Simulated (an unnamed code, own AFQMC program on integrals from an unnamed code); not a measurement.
# Al₃H (singlet): quantum Monte Carlo beside coupled cluster at distance Al1–H4 = 4.329 Å, cc-pVDZ

How near does AFQMC come to the top of the ladder for Al₃H (singlet)?

Program: unnamed code, Gaussian basis, and an in-house AFQMC program on its integrals; all values are calculated. Level of theory: cc-pVDZ, frozen cores. These are calculated values, not measurements.

Plan: PBE (unrestricted); r2SCAN (unrestricted); PBE0 (unrestricted); B3LYP (unrestricted); wB97M-V (unrestricted); B2PLYP (unrestricted); CCSD(T) on RHF; CCSDT(Q) on RHF; Phaseless AFQMC, CISD trial on RHF; Phaseless AFQMC, single-determinant trial on RHF; UHF; CCSD(T) on UHF; CCSDT(Q) on UHF; Phaseless AFQMC, CISD trial on UHF; Phaseless AFQMC, single-determinant trial on UHF.

## Step 1: The geometry

The geometry derives from a PBE0/def2-TZVP stationary point (not a proven minimum). One bond is set to the value named and the two fragments are kept rigid.

4 atoms, charge 0, spin multiplicity 1.

Atoms are counted from 1 here; the program's logs count them from 0.

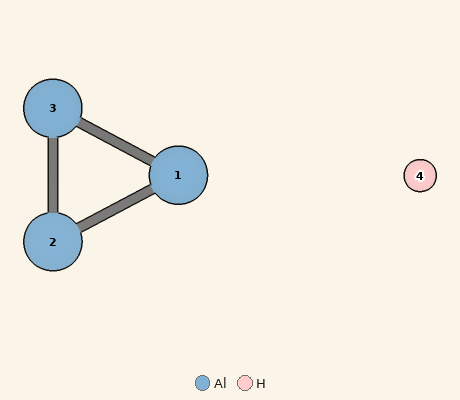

The structure; aluminium light blue, hydrogen pink; atoms are numbered from 1 in the order of the file.

## Step 2: PBE (unrestricted)

The input, in.yaml:

```yaml
crystal:
  periodic: [false, false, false]
  atoms:
    - {symbol: Al, position_ang: [0.000000, 0.000001, 1.426882]}
    - {symbol: Al, position_ang: [0.000000, 1.197487, -0.820952]}
    - {symbol: Al, position_ang: [0.000000, -1.197488, -0.820950]}
    - {symbol: H, position_ang: [0.000000, 0.000005, 5.755882]}
basis:
  gaussian: {orbitals: cc-pVDZ}
magnetization: {spin_polarized: true, initial_magnetization: 0}
hamiltonian: {xc: {name: PBE}}
output: {orbitals: {seedname: orbitals}}
```

Run with:

```
$ dft run in.yaml --threads 1 --pin off --events-out ev --progress --plain --max-ram 1843MiB
```

Log:

```text
Functional definition: PBE
  name "PBE"
  cite "Perdew, Burke & Ernzerhof, Phys. Rev. Lett. 77, 3865 (1996) doi:10.1103/PhysRevLett.77.3865"
  parent pbe
  parameter kappa = 0.804
  parameter beta = 0.06672455060314922
  exchange = pbe_x(kappa = kappa, mu = beta*pi^2/3)
  correlation = pbe_c(beta = beta)
589 factors; integrals over basis functions are off by at most 6.1e-4 eV
mean field evaluation 1: about -19784.5401 eV, gradient 1.5e1 eV
mean field evaluation 2: about -19776.9826 eV, gradient 1.7e1 eV
mean field evaluation 4: about -19785.3099 eV, gradient 1.2e1 eV
mean field evaluation 8: about -19787.1581 eV, gradient 9.9e0 eV
mean field evaluation 16: about -19790.3999 eV, gradient 1.9e-5 eV
mean field evaluation 32: about -19790.7404 eV, gradient 1.3e0 eV
mean field evaluation 64: about -19791.1939 eV, gradient 1.3e-1 eV
mean field evaluation 96: about -19790.4172 eV, gradient 3.5e0 eV
mean field evaluation 128: about -19790.6108 eV, gradient 2.0e-1 eV
mean field evaluation 160: about -19788.5603 eV, gradient 5.1e0 eV
mean field evaluation 192: about -19790.4146 eV, gradient 2.0e-1 eV
mean field -19791.19376367 eV, -727.3129558619 hartree, gradient 8.2e-6 eV, S^2 1.011176; 19 other end points of the search recorded, 0 dependent functions left out
reference -19791.19380398 eV, -727.3129573434 hartree; 20, 20 occupied and 39, 39 virtual orbitals, 589 factors
Total energy: -19791.19380398 eV, -727.3129573434 hartree
```

It took 40 s on 1 thread of Intel Xeon Platinum 8259CL at 2.50GHz (Skylake/Cascade Lake), shared host.

From the report: ⟨S²⟩ of the determinant 1.011 (pure singlet: 0.00). The determinant is far from a pure spin state, so its energy mixes those of several spin states (harmless only where they are near-degenerate, as at dissociation).

## Step 3: r2SCAN (unrestricted)

in.yaml: that of step 2 with these lines changed.

```diff
@@ -10,3 +10,2 @@
 magnetization: {spin_polarized: true, initial_magnetization: 0}
-hamiltonian: {xc: {name: PBE}}
-output: {orbitals: {seedname: orbitals}}
+hamiltonian: {xc: {name: r2SCAN}}
```

The command is unchanged.

Log, shortened:

```text
Functional definition: r2SCAN
  name "r2SCAN"
  cite "Furness, Kaplan, Ning, Perdew & Sun, J. Phys. Chem. Lett. 11, 8208 (2020) doi:10.1021/acs.jpclett.0c02405"
  cite "Furness, Kaplan, Ning, Perdew & Sun, J. Phys. Chem. Lett. 11, 9248 (2020) doi:10.1021/acs.jpclett.0c03077"
  parent r2scan
[...]
589 factors; integrals over basis functions are off by at most 6.1e-4 eV
[...]
mean field -19799.78330235 eV, -727.6286155863 hartree, gradient 6.2e-6 eV, S^2 1.130804; 26 other end points of the search recorded, 0 dependent functions left out
reference -19799.78331871 eV, -727.6286161873 hartree; 20, 20 occupied and 39, 39 virtual orbitals, 589 factors
Total energy: -19799.78331871 eV, -727.6286161873 hartree
```

It took 98 s on 1 thread of Intel Xeon Platinum 8259CL at 2.50GHz (Skylake/Cascade Lake), shared host.

From the report: ⟨S²⟩ of the determinant 1.131 (pure singlet: 0.00). The determinant is far from a pure spin state, so its energy mixes those of several spin states (harmless only where they are near-degenerate, as at dissociation).

## Step 4: PBE0 (unrestricted)

in.yaml: that of step 3 with these lines changed.

```diff
@@ -10,2 +10,3 @@
 magnetization: {spin_polarized: true, initial_magnetization: 0}
-hamiltonian: {xc: {name: r2SCAN}}
+hamiltonian: {xc: {name: PBE0}}
+output: {orbitals: {seedname: orbitals}}
```

The command is unchanged.

Log, shortened:

```text
Functional definition: PBE0
  name "PBE0"
  cite "Adamo & Barone, J. Chem. Phys. 110, 6158 (1999) doi:10.1063/1.478522"
  cite "Perdew, Burke & Ernzerhof, Phys. Rev. Lett. 77, 3865 (1996) doi:10.1103/PhysRevLett.77.3865"
  parent pbe
[...]
589 factors; integrals over basis functions are off by at most 6.1e-4 eV
[...]
mean field -19792.86954217 eV, -727.3745395859 hartree, gradient 7.2e-6 eV, S^2 1.040486; 8 other end points of the search recorded, 0 dependent functions left out
reference -19792.86957239 eV, -727.3745406965 hartree; 20, 20 occupied and 39, 39 virtual orbitals, 589 factors
Total energy: -19792.86957239 eV, -727.3745406965 hartree
```

Run time: 22 s. Hardware: 1 thread of Intel Xeon Platinum 8259CL at 2.50GHz (Skylake/Cascade Lake), shared host.

From the report: ⟨S²⟩ of the determinant 1.040 (pure singlet: 0.00). The determinant is far from a pure spin state, so its energy mixes those of several spin states (harmless only where they are near-degenerate, as at dissociation).

## Step 5: B3LYP (unrestricted)

in.yaml: that of step 4 with these lines changed.

```diff
@@ -10,3 +10,2 @@
 magnetization: {spin_polarized: true, initial_magnetization: 0}
-hamiltonian: {xc: {name: PBE0}}
-output: {orbitals: {seedname: orbitals}}
+hamiltonian: {xc: {name: B3LYP}}
```

Launched as before.

Log, shortened:

```text
Functional definition: B3LYP
  name "B3LYP"
  cite "Stephens, Devlin, Chabalowski & Frisch, J. Phys. Chem. 98, 11623 (1994) doi:10.1021/j100096a001"
  cite "Becke, Phys. Rev. A 38, 3098 (1988) doi:10.1103/PhysRevA.38.3098"
  cite "Lee, Yang & Parr, Phys. Rev. B 37, 785 (1988) doi:10.1103/PhysRevB.37.785"
  cite "Vosko, Wilk & Nusair, Can. J. Phys. 58, 1200 (1980) doi:10.1139/p80-159"
[...]
589 factors; integrals over basis functions are off by at most 6.1e-4 eV
[...]
mean field -19803.49515686 eV, -727.7650237235 hartree, gradient 4.9e-6 eV, S^2 1.007688; 18 other end points of the search recorded, 0 dependent functions left out
reference -19803.49541136 eV, -727.7650330760 hartree; 20, 20 occupied and 39, 39 virtual orbitals, 589 factors
Total energy: -19803.49541136 eV, -727.7650330760 hartree
```

It took 44 s on 1 thread of Intel Xeon Platinum 8259CL at 2.50GHz (Skylake/Cascade Lake), shared host.

From the report: ⟨S²⟩ of the determinant 1.008 (pure singlet: 0.00). The determinant is far from a pure spin state, so its energy mixes those of several spin states (harmless only where they are near-degenerate, as at dissociation).

## Step 6: wB97M-V (unrestricted)

in.yaml: that of step 5 with these lines changed.

```diff
@@ -10,2 +10,3 @@
 magnetization: {spin_polarized: true, initial_magnetization: 0}
-hamiltonian: {xc: {name: B3LYP}}
+hamiltonian: {xc: {name: wB97M-V}}
+output: {orbitals: {seedname: orbitals}}
```

The command is unchanged.

Log, shortened:

```text
Functional definition: wB97M-V
  name "wB97M-V"
  cite "Mardirossian & Head-Gordon, J. Chem. Phys. 144, 214110 (2016) doi:10.1063/1.4952647"
  cite "Becke, J. Chem. Phys. 107, 8554 (1997) doi:10.1063/1.475007"
  cite "Vydrov & Van Voorhis, J. Chem. Phys. 133, 244103 (2010) doi:10.1063/1.3521275"
  # Of w^i u^j: cxij and so on, Table III.
[...]
  gx(w, u) = 1 - cx + cx01*u + cx10*w
  gss(w, u) = css00 + css04*u^4 + css10*w + css20*w^2 + css43*w^4*u^3
  gos(w, u) = cos00 + cos10*w + (cos20 + cos21*u)*w^2 + (cos60 + cos61*u)*w^6
[...]
      + integral(e_c_pw_mod_opposite_spin*gos(b97_w_opposite, b97_u_opposite)) + vv10(b, c)
589 factors; integrals over basis functions are off by at most 6.1e-4 eV
212 factors; integrals over basis functions are off by at most 8.3e-5 eV
[...]
mean field -19800.45716276 eV, -727.6533794996 hartree, gradient 5.4e-6 eV, S^2 1.004123; 7 other end points of the search recorded, 0 dependent functions left out
reference -19800.45720487 eV, -727.6533810472 hartree; 20, 20 occupied and 39, 39 virtual orbitals, 589 factors
Total energy: -19800.45720487 eV, -727.6533810472 hartree
```

Wall time 85 s (1 thread of Intel Xeon Platinum 8259CL at 2.50GHz (Skylake/Cascade Lake), shared host); peak memory 0.31 GiB.

From the report: ⟨S²⟩ of the determinant 1.004 (pure singlet: 0.00). The determinant is far from a pure spin state, so its energy mixes those of several spin states (harmless only where they are near-degenerate, as at dissociation).

## Step 7: B2PLYP (unrestricted)

in.yaml: that of step 6 with these lines changed.

```diff
@@ -10,3 +10,3 @@
 magnetization: {spin_polarized: true, initial_magnetization: 0}
-hamiltonian: {xc: {name: wB97M-V}}
-output: {orbitals: {seedname: orbitals}}
+hamiltonian: {xc: {name: B2PLYP}}
+correlation: {electrons: outside_noble_gas}
```

Same command.

Log, shortened:

```text
Functional definition: B2PLYP
  name "B2PLYP"
  cite "Grimme, J. Chem. Phys. 124, 034108 (2006) doi:10.1063/1.2148954"
  cite "Becke, Phys. Rev. A 38, 3098 (1988) doi:10.1103/PhysRevA.38.3098"
  cite "Lee, Yang & Parr, Phys. Rev. B 37, 785 (1988) doi:10.1103/PhysRevB.37.785"
[...]
589 factors; integrals over basis functions are off by at most 6.1e-4 eV
[...]
mean field -19790.46657304 eV, -727.2862320992 hartree, gradient 2.6e-6 eV, S^2 1.316512; 15 other end points of the search recorded, 0 dependent functions left out
15 core orbitals not correlated: weight in the atoms' cores, before any rotation towards them, 1.000 or more for the frozen orbitals, at most 0.000 for the correlated occupied ones
reference -19790.46673494 eV, -727.2862380490 hartree; 5, 5 occupied and 39, 39 virtual orbitals, 589 factors
second order -6.09084620 eV of doubles, -0.00000000 eV of singles
Total energy: -19792.11126342 eV, -727.3466733558 hartree
```

Wall time 46 s (1 thread of Intel Xeon Platinum 8259CL at 2.50GHz (Skylake/Cascade Lake), shared host).

From the report: ⟨S²⟩ of the determinant 1.317 (pure singlet: 0.00). The determinant is far from a pure spin state, so its energy mixes those of several spin states (harmless only where they are near-degenerate, as at dissociation).

## Step 8: CCSD(T) on RHF

in.yaml: that of step 7 with these lines changed.

```diff
@@ -9,4 +9,3 @@
   gaussian: {orbitals: cc-pVDZ}
-magnetization: {spin_polarized: true, initial_magnetization: 0}
-hamiltonian: {xc: {name: B2PLYP}}
-correlation: {electrons: outside_noble_gas}
+magnetization: {spin_polarized: false}
+correlation: {method: ccsd_t, electrons: outside_noble_gas, hamiltonian_folder: ham}
```

Same command.

Log, shortened:

```text
Functional definition: HF
  name "HF"
  cite "Fock, Z. Phys. 61, 126 (1930) doi:10.1007/BF01340294"
  parent pbe
[...]
589 factors; integrals over basis functions are off by at most 6.1e-4 eV
[...]
mean field -19756.78337954 eV, -726.0483975694 hartree, gradient 2.2e-6 eV, S^2 0.000000; 12 other end points of the search recorded, 0 dependent functions left out; unrestricted orbitals would lower it
[...]
determinant -19756.78337954 eV, -726.0483975694 hartree, with singles and doubles -19764.31589278 eV, -726.3252123253 hartree
determinant -19755.53938990 eV, -726.0026817934 hartree, with singles and doubles -19762.50389071 eV, -726.2586224772 hartree
determinant -19754.31820454 eV, -725.9578040590 hartree, with singles and doubles -19761.56659910 eV, -726.2241776460 hartree
determinant -19753.43116203 eV, -725.9252058482 hartree, with singles and doubles -19760.98369262 eV, -726.2027562279 hartree
[...]
unrestricted determinant -19760.22522146 eV, -726.1748829269 hartree, S^2 2.1668
15 core orbitals not correlated: weight in the atoms' cores, before any rotation towards them, 1.000 or more for the frozen orbitals, at most 0.000 for the correlated occupied ones
reference -19756.78337954 eV, -726.0483975694 hartree; 5, 5 occupied and 39, 39 virtual orbitals, 589 factors
second order -6.29428055 eV of doubles, -0.00000000 eV of singles
cycle   1  -6.28698734 eV  change    -1.1e0 eV  update   2.3e-1
[...]
cycle  22  -7.89532893 eV  change   -2.3e-6 eV  update   2.1e-6
perturbative correction -1.61325525 eV, -0.0592860369 hartree
WARN: the results are in doubt because among natural orbitals full CI differs from the method by +0.081 eV
Total energy: -19766.29196372 eV, -726.3978315929 hartree
In doubt: among natural orbitals full CI differs from the method by +0.081 eV
```

It took 32 s on 1 thread of Intel Xeon Platinum 8259CL at 2.50GHz (Skylake/Cascade Lake), shared host.

From the report: correlation -9.5086 eV; T1 0.130; largest double amplitude 0.73. The program marks this result as in doubt; its last lines say why.

This run also writes the integrals to the folder ham.

## Step 9: CCSDT(Q) on RHF

in.yaml: that of step 8 with these lines changed.

```diff
@@ -10,2 +10,2 @@
 magnetization: {spin_polarized: false}
-correlation: {method: ccsd_t, electrons: outside_noble_gas, hamiltonian_folder: ham}
+correlation: {method: ccsdt_q, electrons: outside_noble_gas}
```

The command is unchanged.

Log, shortened:

```text
Functional definition: HF
  name "HF"
  cite "Fock, Z. Phys. 61, 126 (1930) doi:10.1007/BF01340294"
  parent pbe
[...]
1096 factors; integrals over basis functions are off by at most 2.5e-7 eV
[...]
mean field -19756.78341630 eV, -726.0483989202 hartree, gradient 2.1e-6 eV, S^2 0.000000; 12 other end points of the search recorded, 0 dependent functions left out; unrestricted orbitals would lower it
[...]
determinant -19756.78341630 eV, -726.0483989202 hartree, with singles and doubles -19764.31593608 eV, -726.3252139163 hartree
determinant -19755.53940657 eV, -726.0026824057 hartree, with singles and doubles -19762.50392890 eV, -726.2586238806 hartree
determinant -19754.31823624 eV, -725.9578052240 hartree, with singles and doubles -19761.56664491 eV, -726.2241793294 hartree
determinant -19753.43118218 eV, -725.9252065885 hartree, with singles and doubles -19760.98374084 eV, -726.2027579999 hartree
[...]
unrestricted determinant -19760.22526253 eV, -726.1748844364 hartree, S^2 2.1668
15 core orbitals not correlated: weight in the atoms' cores, before any rotation towards them, 1.000 or more for the frozen orbitals, at most 0.000 for the correlated occupied ones
reference -19756.78341630 eV, -726.0483989202 hartree; 5, 5 occupied and 39, 39 virtual orbitals, 1096 factors
second order -6.29435611 eV of doubles, -0.00000000 eV of singles
cycle   1  -6.28701424 eV  change    -1.1e0 eV  update   2.4e-1
[...]
cycle  32  -8.87791253 eV  change   -1.2e-6 eV  update   7.1e-7
perturbative correction -0.29555947 eV, -0.0108616103 hartree
WARN: these amplitudes may be one of several solutions (largest doubles amplitude 0.99, level shift 2.36 eV)
Total energy: -19765.95688830 eV, -726.3855177984 hartree
```

Wall time 78 s (1 thread of Intel Xeon Platinum 8259CL at 2.50GHz (Skylake/Cascade Lake), shared host); peak memory 0.39 GiB.

From the report: correlation -9.1735 eV; T1 0.155; largest double amplitude 0.99. The report flags that the cluster equations may have other roots.

## Step 10: Phaseless AFQMC, CISD trial on RHF

It reads the integrals that the CCSD(T) run on this determinant wrote.

Run with:

```
$ afqmc ham --method phaseless --trial cisd --walkers 60 --populations 1 --least-time 40 --time-step 0.005 --steps-per-block 50 --equilibration-blocks 40 --max-blocks 300 --target-error 0.00076 --factor-cut 1e-05 --seed 5522 --release-times 0.24,0.51,0.99,1.62,2.4 --release-step 0.03 --release-every 4 --taylor-order 6
```

Log:

```text
orbitals 44  electrons 5 5  factors 328 of 589
reference energy -726.04839757 Eh
CCSD correlation -0.29014788 Eh in 19 cycles, weight of the determinant in the CISD state 0.4611
energy of the start -726.338545 Eh
 block  time / (1/Eh)  mean weight  energy / Eh
     1     0.250  0.9994  -726.330300
     2     0.500  0.9977  -726.327701
     3     0.750  1.0001  -726.328598
     4     1.000  0.9999  -726.330783
     5     1.250  0.9990  -726.334643
     6     1.500  1.0004  -726.345758
     7     1.750  1.0004  -726.348243
     8     2.000  0.9994  -726.354054
     9     2.250  1.0010  -726.367317
    10     2.500  0.9997  -726.360593
    17     4.250  0.9993  -726.365067
    25     6.250  0.9997  -726.345167
    33     8.250  1.0016  -726.364482
    41    10.250  0.9978  -726.350254
    49    12.250  0.9992  -726.360978
    57    14.250  1.0002  -726.372784
    65    16.250  1.0005  -726.352586
    73    18.250  0.9997  -726.353787
    81    20.250  1.0009  -726.344262
    89    22.250  0.9968  -726.348122
    97    24.250  1.0013  -726.405399
   105    26.250  0.9993  -726.349652
   113    28.250  0.9994  -726.360498
   121    30.250  1.0009  -726.356025
   129    32.250  0.9999  -726.351768
   137    34.250  1.0010  -726.347245
   145    36.250  1.0009  -726.346680
   153    38.250  0.9995  -726.365941
   161    40.250  0.9995  -726.342789
   169    42.250  1.0018  -726.336142
   177    44.250  1.0005  -726.344976
   185    46.250  0.9995  -726.365897
   193    48.250  1.0001  -726.347777
   201    50.250  1.0011  -726.362308
   209    52.250  0.9919  -726.266321
   217    54.250  1.0028  -726.353635
   225    56.250  1.0017  -726.343178
   233    58.250  1.0005  -726.349754
   241    60.250  1.0002  -726.355669
   249    62.250  0.9987  -726.382473
   257    64.250  0.9997  -726.365200
   265    66.250  1.0013  -726.358198
   273    68.250  1.0022  -726.364789
   281    70.250  1.0005  -726.356010
   289    72.250  0.9996  -726.356953
   297    74.250  1.0005  -726.387348
   305    76.250  0.9986  -726.352836
   313    78.250  1.0005  -726.361286
   321    80.250  1.0004  -726.360976
   329    82.250  0.9995  -726.385777
   337    84.250  0.9987  -726.351907
blocks merged  error / Eh  count
     1  0.001009  300
     2  0.001271  150
     4  0.001587  75
     8  0.002033  37
    16  0.002571  18
    32  0.002937  9
released: time / (1/Eh)  energy / Eh  error  mean overlap
  0.24  -726.363484  0.002850  1.0081
  0.51  -726.365788  0.002342  1.0013
  0.99  -726.368459  0.003401  0.9919
  1.62  -726.367837  0.003059  1.0073
  2.40  -726.368950  0.003794  0.9873
energy -726.362403 +/- 0.002571 Eh
```

Energy -19765.3279 ± 0.0700 eV. The run doesn't count as converged. Caveats: constraint bias not in the error; error not settled; error above the target; large difference.

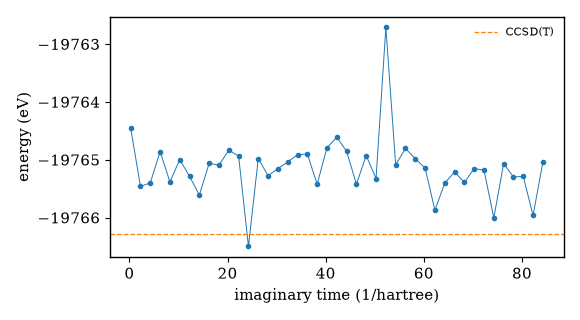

Block energies along the walk.

## Step 11: Phaseless AFQMC, single-determinant trial on RHF

It reads the integrals that the CCSD(T) run on this determinant wrote.

Run with:

```
$ afqmc ham --method phaseless --trial hf --walkers 120 --populations 1 --least-time 40 --time-step 0.005 --steps-per-block 20 --equilibration-blocks 160 --max-blocks 600 --target-error 0.00228 --factor-cut 1e-05 --seed 1475 --taylor-order 6
```

Log:

```text
orbitals 44  electrons 5 5  factors 328 of 589
reference energy -726.04839757 Eh
CCSD correlation -0.29014788 Eh in 19 cycles, weight of the determinant in the CISD state 0.4611
energy of the start -726.048398 Eh
 block  time / (1/Eh)  mean weight  energy / Eh
     1     0.100  0.9993  -726.070539
     2     0.200  1.0015  -726.092706
     3     0.300  1.0002  -726.110010
     4     0.400  1.0003  -726.133081
     5     0.500  1.0012  -726.145877
     6     0.600  1.0009  -726.158790
     7     0.700  1.0015  -726.166130
     8     0.800  1.0000  -726.176488
     9     0.900  0.9998  -726.191504
    10     1.000  1.0005  -726.204489
    20     2.000  1.0010  -726.265132
    39     3.900  1.0009  -726.305387
    58     5.800  0.9986  -726.300693
    77     7.700  0.9995  -726.320676
    96     9.600  0.9990  -726.302969
   115    11.500  1.0001  -726.294328
   134    13.400  1.0006  -726.281336
   153    15.300  0.9988  -726.328944
   172    17.200  0.9997  -726.289065
   191    19.100  1.0004  -726.348236
   210    21.000  1.0005  -726.343774
   229    22.900  1.0008  -726.383446
   248    24.800  1.0014  -726.365516
   267    26.700  1.0020  -726.309924
   286    28.600  0.9990  -726.350151
   305    30.500  0.9997  -726.275690
   324    32.400  1.0009  -726.279983
   343    34.300  1.0017  -726.332713
   362    36.200  1.0008  -726.313366
   381    38.100  0.9989  -726.299933
   400    40.000  1.0023  -726.355352
   419    41.900  0.9996  -726.374801
   438    43.800  1.0000  -726.311093
   457    45.700  1.0000  -726.294217
   476    47.600  0.9992  -726.320255
   495    49.500  0.9991  -726.308689
   514    51.400  1.0009  -726.309100
   533    53.300  1.0004  -726.297632
   552    55.200  1.0019  -726.299922
   571    57.100  1.0008  -726.305343
   590    59.000  1.0010  -726.281265
   609    60.900  1.0000  -726.331454
   628    62.800  1.0001  -726.313995
   647    64.700  0.9994  -726.425800
   666    66.600  0.9995  -726.320166
   685    68.500  1.0010  -726.303039
   704    70.400  0.9984  -726.320698
   723    72.300  0.9990  -726.314886
   742    74.200  1.0004  -726.307734
blocks merged  error / Eh  count
     1  0.001247  600
     2  0.001650  300
     4  0.002132  150
     8  0.002754  75
    16  0.003593  37
    32  0.003986  18
    64  0.004827  9
energy -726.320810 +/- 0.003986 Eh
```

Energy -19764.1961 ± 0.1085 eV. Caveats: constraint bias not in the error; error above the target; large difference. The error still grows with block length (0.0978 to 0.1314 eV), so the bar may be too small.

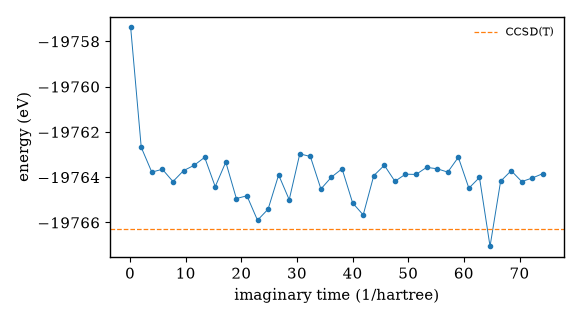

Block energies along the walk.

[end of part 1 of 2]
